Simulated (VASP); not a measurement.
# A VASP study of Cu2O (Cuprite) (PBE): structure first, properties next, part 6 of 7

Aim: relax Cu2O (Cuprite) with PBE, compute its properties on that cell and hold them against experiment. The start is a cell from a database of measured crystal structures.

VASP 6.6.1, plane waves and PAW; the level of theory is named at each step.

So far. Step 9 (Electric field gradients (PBE)): The largest gradient, -58.42 V/Å², sits on Cu1 and like sites; times the quadrupole moment of a nucleus that has one, it gives the coupling that NMR and NQR see. Step 10 (Core-level energies (PBE)): Atoms of one element give levels within 0.1 eV of each other. The relaxed cell has a = 4.308 Å (conventional setting).

**11. Starting orbitals for the hybrid**

Level of this step: PBE; plane waves and PAW (Cu, O) (VASP).

A hybrid converges badly from random orbitals, so a cheap semilocal run writes a WAVECAR on the same mesh first.

Contents of INCAR:

```
SYSTEM = Cu2O
PREC = Accurate
ENCUT = 520
EDIFF = 1E-05
NELM = 100
ISMEAR = 0
SIGMA = 0.05
LREAL = .FALSE.
ALGO = Normal
GGA = PE
NBANDS = 34
LASPH = .TRUE.
LORBIT = 11
LWAVE = .TRUE.
LCHARG = .FALSE.
KPAR = 2
NCORE = 2
```

Contents of POSCAR:

```
Cu2O
1.0
    4.3078385414      0.0000000000      0.0000000000
    0.0000000000      4.3078385414      0.0000000000
    0.0000000000      0.0000000000      4.3078385414
Cu O
4 2
Direct
    0.2500000000      0.2500000000      0.2500000000
    0.2500000000      0.7500000000      0.7500000000
    0.7500000000      0.7500000000      0.2500000000
    0.7500000000      0.2500000000      0.7500000000
    0.0000000000      0.0000000000      0.0000000000
    0.5000000000      0.5000000000      0.5000000000
```

Contents of KPOINTS:

```
Automatic mesh
0
Gamma
3 3 3
0 0 0
```

Potentials, in the order of the species: Cu and O (PBE family, release 64).

On the command line:

```sh
mpirun -np 4 vasp_std
```

The log of the run:

```text
[banner, memory and clock lines left out]
running    4 mpi-ranks, on    1 nodes
 distrk:  each k-point on    2 cores,    2 groups
 distr:  one band on    2 cores,    1 groups

 POSCAR found type information on POSCAR CuO
 POSCAR found :  2 types and       6 ions
 LDA part: xc-table for (Slater+PW92), standard interpolation
 POSCAR, INCAR and KPOINTS ok, starting setup
 FFT: planning ... GRIDC
 FFT: planning ... GRID_SOFT
 FFT: planning ... GRID
 WAVECAR not read
 entering main loop
       N       E                     dE             d eps       ncg     rms          rms(c)
DAV:   1     0.540923491285E+03    0.54092E+03   -0.25347E+04   272   0.253E+03
DAV:   2     0.664510019804E+02   -0.47447E+03   -0.46034E+03   274   0.476E+02
DAV:   3    -0.263779918143E+02   -0.92829E+02   -0.89669E+02   386   0.231E+02
DAV:   4    -0.332395984643E+02   -0.68616E+01   -0.67641E+01   422   0.673E+01
DAV:   5    -0.333053065494E+02   -0.65708E-01   -0.65630E-01   374   0.878E+00    0.182E+01
DAV:   6    -0.304355668532E+02    0.28697E+01   -0.60138E+01   354   0.143E+02    0.124E+01
DAV:   7    -0.271803573286E+02    0.32552E+01   -0.14718E+01   336   0.924E+01    0.328E+00
DAV:   8    -0.272911905667E+02   -0.11083E+00   -0.19563E+00   342   0.814E+00    0.161E+00
DAV:   9    -0.272667015259E+02    0.24489E-01   -0.10461E-01   366   0.451E+00    0.663E-01
DAV:  10    -0.272602554098E+02    0.64461E-02   -0.43915E-02   382   0.331E+00    0.324E-01
DAV:  11    -0.272588128493E+02    0.14426E-02   -0.99310E-03   396   0.114E+00    0.941E-02
DAV:  12    -0.272586719230E+02    0.14093E-03   -0.12318E-03   382   0.358E-01    0.326E-02
DAV:  13    -0.272586812773E+02   -0.93543E-05   -0.25845E-04   366   0.194E-01    0.130E-02
DAV:  14    -0.272586780065E+02    0.32708E-05   -0.16520E-05   154   0.927E-02
   1 F= -.27258678E+02 E0= -.27258678E+02  d E =-.445071E-11
 writing wavefunctions
```

Elapsed: 3.4 s, on 4 MPI ranks of Intel Xeon 6975P-C (Granite Rapids), shared host; peak memory 0.57 GiB; 9.1 s of CPU time.

Parts of OUTCAR (step 11):

```text
   k-points           NKPTS =      4   k-points in BZ     NKDIM =      4   number of bands    NBANDS=     34

   NELECT =      56.0000    total number of electrons

 E-fermi :   4.6402

 k-point     1 :       0.0000    0.0000    0.0000
  band No.  band energies     occupation
    ...
     24       2.9116      2.00000
     25       2.9116      2.00000
     26       4.4144      2.00000
     27       4.4144      2.00000
     28       4.4144      2.00000
     29       4.8808      0.00000
     30       5.7691      0.00000
     31       5.7691      0.00000
     32      12.1596      0.00000
     33      12.1596      0.00000
    ...

  Total        0.1624270      0.1624270      0.1624270     -0.0000000      0.0000000      0.0000000
  in kB        3.2552958      3.2552958      3.2552958     -0.0000000      0.0000000      0.0000000
  external PRESSURE =       3.2552958 kB  Pullay stress =       0.0000000 kB

 POSITION                                       TOTAL-FORCE (eV/Angst)
 -----------------------------------------------------------------------------------
      1.07696      1.07696      1.07696        -0.000000     -0.000000      0.000000
      1.07696      3.23088      3.23088         0.000000     -0.000000     -0.000000
      3.23088      3.23088      1.07696         0.000000     -0.000000     -0.000000
      3.23088      1.07696      3.23088         0.000000      0.000000      0.000000
      0.00000      0.00000      0.00000        -0.000000      0.000000      0.000000
      2.15392      2.15392      2.15392        -0.000000      0.000000      0.000000
 -----------------------------------------------------------------------------------
    total drift:                               -0.000000      0.000000      0.000000

  FREE ENERGIE OF THE ION-ELECTRON SYSTEM (eV)
  ---------------------------------------------------
  free  energy   TOTEN  =       -27.2586780065 eV

  energy  without entropy=      -27.2586780065  energy(sigma->0) =      -27.25867801

[... 7 parts as in an earlier step ...]

[... 7 further parts left out ...]
```

Numbers from this step:

| Quantity | Value |
| --- | --- |
| SCF cycles | 14 |
| irreducible k-points | 4 |
| free energy (TOTEN) | -27.26 eV |
| Fermi energy | 4.640 eV |
| pressure | 0.3255 GPa |
| gap on the k-mesh | 0.4664 eV |
| least direct gap on the k-mesh | 0.4664 eV |

The run ends at a pressure of 0.33 GPa.

**12. Band structure (HSE06)**

This step: HSE06; plane waves and PAW (Cu, O) (VASP 6.6.1).

HSE06 mixes in a quarter of exact exchange at short range, at far higher cost; in semiconductors this cures much of the gap error, while metals seldom gain.

Contents of INCAR:

```
SYSTEM = Cu2O
PREC = Accurate
ENCUT = 520
EDIFF = 1E-06
NELM = 100
ISMEAR = 0
SIGMA = 0.05
LREAL = .FALSE.
ALGO = Normal
LHFCALC = .TRUE.
AEXX = 0.25
GGA = PE
HFSCREEN = 0.2
LASPH = .TRUE.
NBANDS = 34
PRECFOCK = Fast
LORBIT = 11
LWAVE = .FALSE.
LCHARG = .FALSE.
KPAR = 2
```

POSCAR is that of step 11.

KPOINTS is that of step 11.

Contents of KPOINTS_OPT:

```
Line mode
6
Line-mode
Reciprocal
  0.00000000   0.00000000   0.00000000 GAMMA
  0.00000000   0.50000000   0.00000000 X

  0.00000000   0.50000000   0.00000000 X
  0.50000000   0.50000000   0.00000000 M

  0.50000000   0.50000000   0.00000000 M
  0.00000000   0.00000000   0.00000000 GAMMA

  0.00000000   0.00000000   0.00000000 GAMMA
  0.50000000   0.50000000   0.50000000 R

  0.50000000   0.50000000   0.50000000 R
  0.00000000   0.50000000   0.00000000 X

  0.50000000   0.50000000   0.00000000 M
  0.50000000   0.50000000   0.50000000 R
```

The WAVECAR or CHGCAR of an earlier step is read.

On the command line:

```sh
mpirun -np 4 vasp_std
```

The log of the run:

```text
[banner, memory and clock lines left out]
running    4 mpi-ranks, on    1 nodes
 distrk:  each k-point on    2 cores,    2 groups
 distr:  one band on    1 cores,    2 groups

 POSCAR found type information on POSCAR CuO
 POSCAR found :  2 types and       6 ions
 LDA part: xc-table for (Slater+PW92), standard interpolation
 found WAVECAR, reading the header
 POSCAR, INCAR and KPOINTS ok, starting setup
 FFT: planning ... GRIDC
 FFT: planning ... GRID_SOFT
 FFT: planning ... GRID
 reading WAVECAR
 the WAVECAR file was read successfully
 initial charge from wavefunction
 entering main loop
       N       E                     dE             d eps       ncg     rms          rms(c)
DAV:   1    -0.319990685418E+02   -0.31999E+02   -0.27543E+00   424   0.377E+01    0.397E+00
DAV:   2    -0.316706285880E+02    0.32844E+00   -0.21543E+00   348   0.323E+01    0.629E-01
DAV:   3    -0.317194948825E+02   -0.48866E-01   -0.81676E-02   432   0.376E+00    0.610E-01
DAV:   4    -0.317131097755E+02    0.63851E-02   -0.48124E-02   310   0.484E+00    0.288E-01
DAV:   5    -0.317134051866E+02   -0.29541E-03   -0.36814E-03   398   0.983E-01    0.172E-01
DAV:   6    -0.317132285503E+02    0.17664E-03   -0.10323E-03   380   0.649E-01    0.868E-02
DAV:   7    -0.317131916991E+02    0.36851E-04   -0.21808E-04   354   0.278E-01    0.494E-02
DAV:   8    -0.317131770471E+02    0.14652E-04   -0.31961E-05   420   0.103E-01    0.312E-02
DAV:   9    -0.317131731567E+02    0.38904E-05   -0.10963E-05   352   0.441E-02    0.197E-02
DAV:  10    -0.317131718641E+02    0.12927E-05   -0.73885E-07   150   0.149E-02    0.119E-02
DAV:  11    -0.317131715388E+02    0.32526E-06   -0.15368E-06   148   0.189E-02
   1 F= -.31713172E+02 E0= -.31713172E+02  d E =-.366937E-12
 Start KPOINTS_OPT (optional k-point list driver)
k-point batch [1-4\36]
       N       E                     dE             ncg
DAV:   1     0.230645323005E+04    0.81561E+03      272
DAV:   2     0.147798645202E+03   -0.21587E+04      272
DAV:   3    -0.226490642326E+03   -0.37429E+03      368
DAV:   4    -0.264446810681E+03   -0.37956E+02      418
DAV:   5    -0.265488652293E+03   -0.10418E+01      406
DAV:   6    -0.265499628498E+03   -0.10976E-01      416
DAV:   7    -0.265499746983E+03   -0.11848E-03      400
DAV:   8    -0.265499749336E+03   -0.23532E-05      272
DAV:   9    -0.265499749455E+03   -0.11932E-06      248
[...]
k-point batch [33-36\36]
       N       E                     dE             ncg
DAV:   1     0.232247487470E+04   -0.53760E+04      272
DAV:   2     0.104662944961E+03   -0.22178E+04      274
DAV:   3    -0.238501829506E+03   -0.34316E+03      372
DAV:   4    -0.272551860146E+03   -0.34050E+02      380
DAV:   5    -0.273679554415E+03   -0.11277E+01      358
DAV:   6    -0.273694798588E+03   -0.15244E-01      350
DAV:   7    -0.273695149915E+03   -0.35133E-03      358
DAV:   8    -0.273695164813E+03   -0.14897E-04      286
DAV:   9    -0.273695165593E+03   -0.78095E-06      214
```

Elapsed: 6.5 min, on 4 MPI ranks; peak memory 1.1 GiB.

OUTCAR, selected parts (step 12):

```text
   k-points           NKPTS =      4   k-points in BZ     NKDIM =     27   number of bands    NBANDS=     34

   NELECT =      56.0000    total number of electrons

  exchange ACFDT corr.  =         0.00000000  see jH, gK, PRB 81, 115126

 E-fermi :   3.6204

 k-point     1 :       0.0000    0.0000    0.0000
  band No.  band energies     occupation
    ...
     24       1.2031      2.00000
     25       1.2031      2.00000
     26       3.3813      2.00000
     27       3.3813      2.00000
     28       3.3813      2.00000
     29       5.3412      0.00000
     30       6.0435      0.00000
     31       6.0435      0.00000
     32      13.3062      0.00000
     33      13.3062      0.00000
    ...

 POSITION                                       TOTAL-FORCE (eV/Angst)
 -----------------------------------------------------------------------------------
      1.07696      1.07696      1.07696         0.000000      0.000000      0.000000
      1.07696      3.23088      3.23088         0.000000      0.000000     -0.000000
      3.23088      3.23088      1.07696         0.000000     -0.000000      0.000000
      3.23088      1.07696      3.23088        -0.000000      0.000000     -0.000000
      0.00000      0.00000      0.00000         0.000000     -0.000000     -0.000000
      2.15392      2.15392      2.15392         0.000000     -0.000000     -0.000000
 -----------------------------------------------------------------------------------
    total drift:                               -0.000034     -0.000014     -0.000014

  FREE ENERGIE OF THE ION-ELECTRON SYSTEM (eV)
  ---------------------------------------------------
  free  energy   TOTEN  =       -31.7131715388 eV

  energy  without entropy=      -31.7131715388  energy(sigma->0) =      -31.71317154

[... 8 parts as in an earlier step ...]

[... 6 further parts left out ...]
```

The k-mesh is coarse for exact exchange; levels may shift by about 0.1 eV on a finer one. The PAW data sets were made with PBE, which is usual practice but a small mismatch for other functionals.

Numbers from this step:

* SCF cycles: 11
* free energy (TOTEN): -31.71 eV
* Fermi energy: 3.620 eV
* least gap on mesh and path: 1.960 eV
* least direct gap on mesh and path: 1.960 eV

Electronic bands along the path, in eV, zero at the valence-band top; v1 is the highest filled band, c1 the lowest empty one:

```csv
point,v4,v3,v2,v1,c1,c2,c3,c4
Γ,-2.18,0.00,0.00,0.00,1.96,2.66,2.66,9.92
X,-1.65,-1.65,-0.30,-0.30,3.78,3.78,5.70,5.70
M,-1.68,-1.68,-0.65,-0.65,3.39,3.39,5.48,5.48
Γ,-2.18,0.00,0.00,0.00,1.96,2.66,2.66,9.92
R,-0.87,-0.73,-0.73,-0.73,3.92,3.92,3.92,6.71
X,-1.65,-1.65,-0.30,-0.30,3.78,3.78,5.70,5.70
jump to M,-1.68,-1.68,-0.65,-0.65,3.39,3.39,5.48,5.48
R,-0.87,-0.73,-0.73,-0.73,3.92,3.92,3.92,6.71
```

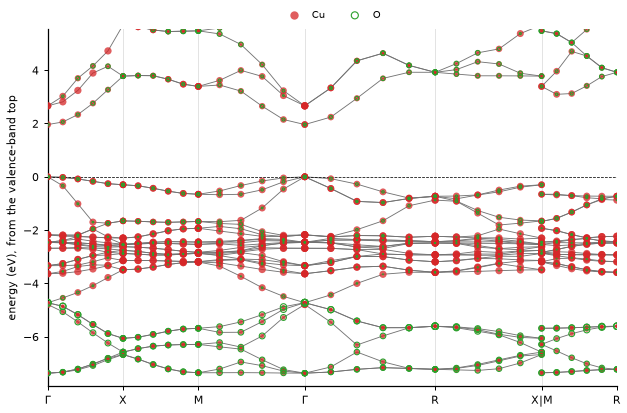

Electronic bands along the path; dots are coloured as in the legend, and their area grows with the weight.

The gap moves by +1.49 eV against PBE, which ran on another mesh.

(Continued in part 7 of 7.)

[Lines on the potential files, build, host, timing and source positions are cut from VASP's logs without a mark.]

[Logs are printed without paths, hosts, clocks, repeated set-up lines and the standing remarks that a program may print on its own settings, such as how far it seeks lower states.]

[Hosts, paths, dates, database ids (printed as entryN), source tags and the programs' standing remarks are cut or masked in the printed files.]

[A measured line is paired with the nearest computed mode of its activity, which favours agreement.]

[In band tables of VASP the shares of atoms and orbitals are scaled to a sum of 1 inside the atoms' spheres.]
